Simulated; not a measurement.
## Electronic structure of SrO₂ in real space

```cif
data_structure
_symmetry_space_group_name_H-M 'P 1'
_symmetry_Int_Tables_number 1
_cell_length_a 4.2956
_cell_length_b 4.2956
_cell_length_c 4.8387
_cell_angle_alpha 90.000
_cell_angle_beta 90.000
_cell_angle_gamma 90.000
_cell_volume 89.29
loop_
_atom_site_label
_atom_site_type_symbol
_atom_site_fract_x
_atom_site_fract_y
_atom_site_fract_z
_atom_site_occupancy
Sr1 Sr 0.00000 0.00000 0.00000 1
Sr2 Sr 0.50000 0.50000 0.50000 1
O1 O 0.38068 0.38068 0.00000 1
O2 O 0.11932 0.88068 0.50000 1
O3 O 0.61932 0.61932 0.00000 1
O4 O 0.88068 0.11932 0.50000 1
```

Space group P4₂/mnm; the program warned that a starting moment wasn't kept; spin-polarised, but the moments vanished.

These are results of DFT PBEsol, scalar-relativistic, plane waves, PAW, not measurements.

The density is the valence pseudo-density of a PAW calculation; it isn't the true density close to the nuclei.

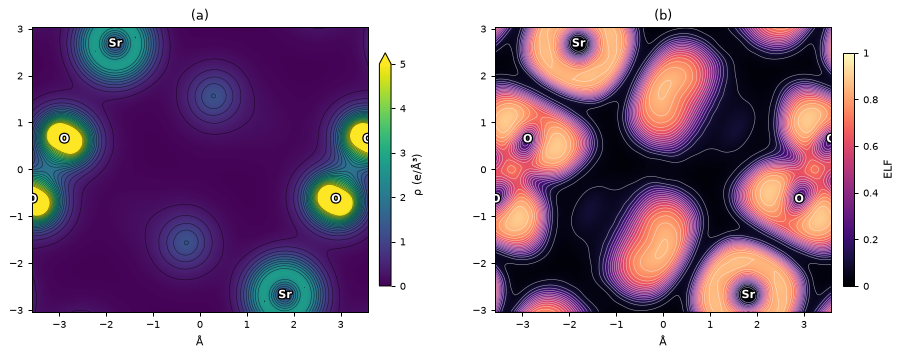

Figure 1. (a) valence charge density (pseudo); (b) ELF on the (111) plane of the conventional cell.

**What do the fields say about this system?**

- The section cuts through Sr and O sites.
- Atoms just off the plane (O, 0.7 Å away) can leave unmarked features too.
- O–O (1.45 Å): ρ at the midpoint is about 1.9 e/Å³; the ELF peaks at about 0.70 between the atoms.
- Sr–O (2.31 Å): ρ at the midpoint is about 0.35 e/Å³; the ELF is about 0.10 at the midpoint; a largely ionic contact.
- Between the atoms the lowest density in this plane is 0.03 e/Å³.
- The features right at Sr lie inside the PAW spheres, where the map follows smoothed inner orbitals and isn't to be read closely.

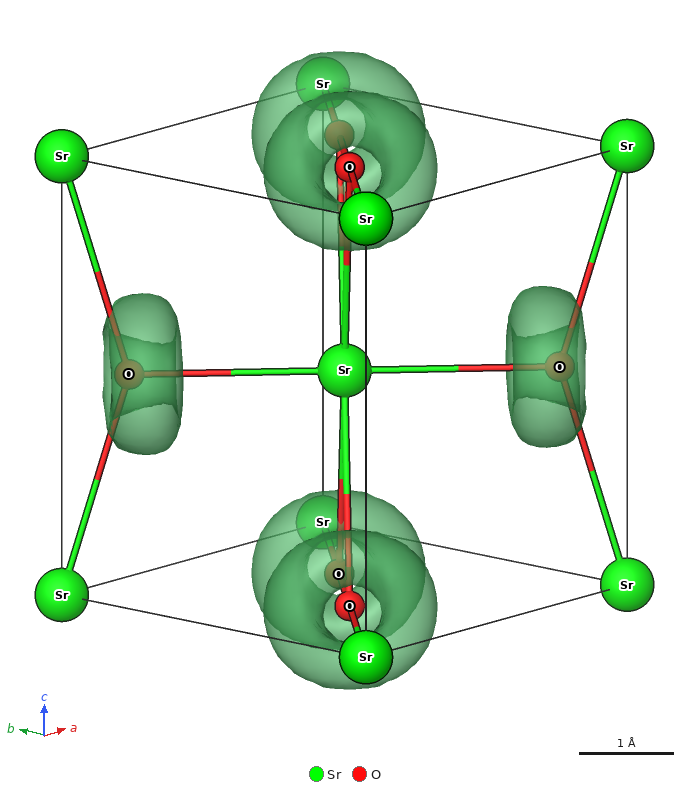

Figure 2. Isosurface of the ELF at 0.8 (green), seen at an oblique angle. Core shells and regions of very low density are left out. Sticks mark near contacts.

**Identify the bonds, lone pairs and shells in this picture.**

The ELF exceeds this value in four regions wrapped around O (the valence shell of each), counted in one cell of 6 atoms. Any copies at cell faces, edges or corners count once.

**Metal or insulator at this level of theory?**

It is gapped, with a Kohn–Sham gap of 3.4 eV on the k-point mesh, an upper bound to the gap of this method.

Timing: the PBEsol cell relaxation behind this (6 atoms in its input) took 7.3 min of wall time on one thread of Arm Neoverse V2, with a peak memory of 0.57 GiB. Command: `dft run input.yaml --threads 1 --pin off --max-ram 2560MiB --backend cpu --events-out ev --progress --plain --runs-dir out`. The host was shared, and the program was a development build.
